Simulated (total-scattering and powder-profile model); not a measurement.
# How far must one measure? G(r) of Rb₂CrBr₂Cl₂ and the range of Q

Rb₂CrBr₂Cl₂ (space group I4/mmm, No. 139), with a = 5.082 Å and c = 17.163 Å (computed by DFT). G(r) was computed from the structure for X-rays, with the data cut at Q = 8, 18 and 35 Å⁻¹.

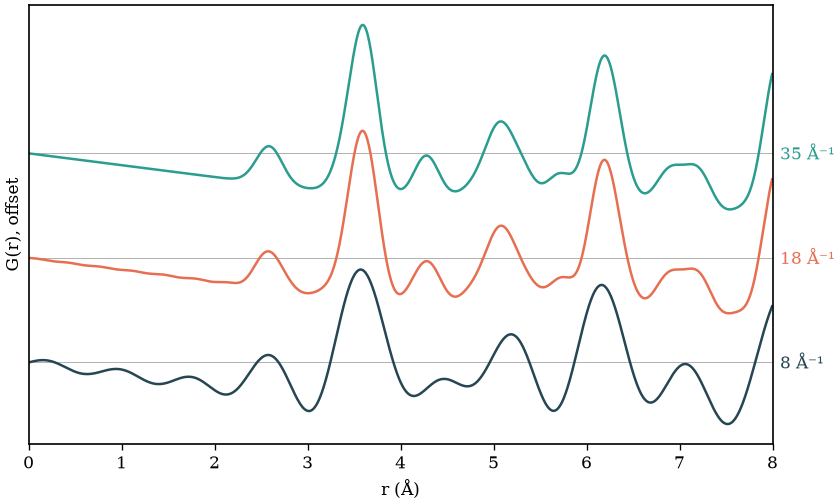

Two distances can be told apart only if they differ by about π/Q_max, which is 0.39 Å at 8 Å⁻¹ and 0.09 Å at 35 Å⁻¹. Thermal motion sets another limit: the pairs at the first distance alone give a peak about 0.32 Å wide, however far the data go. The cut also leaves ripples around every peak, with a period of about 2π/Q_max, 0.79 Å in the lowest curve. They are no distances, though they look like small peaks. Whether Rb₂CrBr₂Cl₂ takes this structure at room conditions isn't tested here.
